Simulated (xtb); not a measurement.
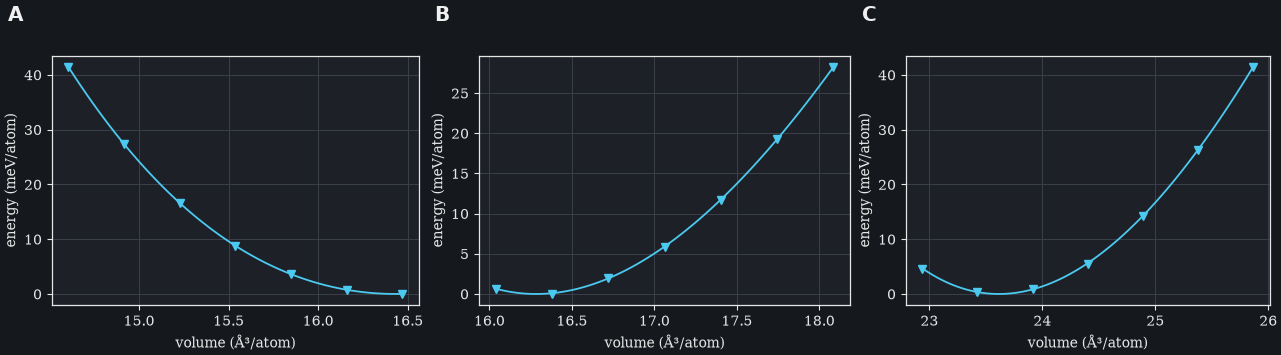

Each panel shows the energy against volume for one of these solids: Co₃Sn₂S₂, R-3m (No. 166); NaScTe₂, P-6m2 (No. 187); PrFeAsO, P4/nmm (No. 129).

How it was computed, with xtb 6.7.1: interatomic potential or force field; energies at scaled volumes of the given cell, shape and fractions fixed, counted from the fit's minimum, third-order Birch-Murnaghan fit.

Q: Which panel belongs to which solid?

A: A is Co₃Sn₂S₂ (energy from 0.01 meV/atom to 41.44 meV/atom, V0 16.43 Å³/atom, B0 51.6 GPa); B is PrFeAsO (energy from 0.03 meV/atom to 28.26 meV/atom, V0 16.28 Å³/atom, B0 55.7 GPa); C is NaScTe₂ (energy from 0.38 meV/atom to 41.46 meV/atom, V0 23.61 Å³/atom, B0 73.1 GPa).

For Co₃Sn₂S₂, limits of the calculation: the fit and the printed pressures don't fully agree, or the minimum lies near the end of the range; periodic GFN-FF energy per atom depends on the supercell; shape and atomic fractions are frozen while scaling, which makes layered, chain and framework solids too stiff.

For NaScTe₂, limits of the calculation: periodic GFN-FF energy per atom depends on the supercell; shape and atomic fractions are frozen while scaling, which makes layered, chain and framework solids too stiff.

For PrFeAsO, limits of the calculation: periodic GFN-FF energy per atom depends on the supercell; shape and atomic fractions are frozen while scaling, which makes layered, chain and framework solids too stiff.

Run times: 3 timed runs behind this took 0.37 to 1.4 s of wall time each, on one thread of Arm Neoverse N1 or Intel Xeon at 2.5 GHz (Skylake/Cascade Lake). Launch command: `xtb POSCAR --gfnff --grad`. The hosts were shared with other jobs, which can slow a run.
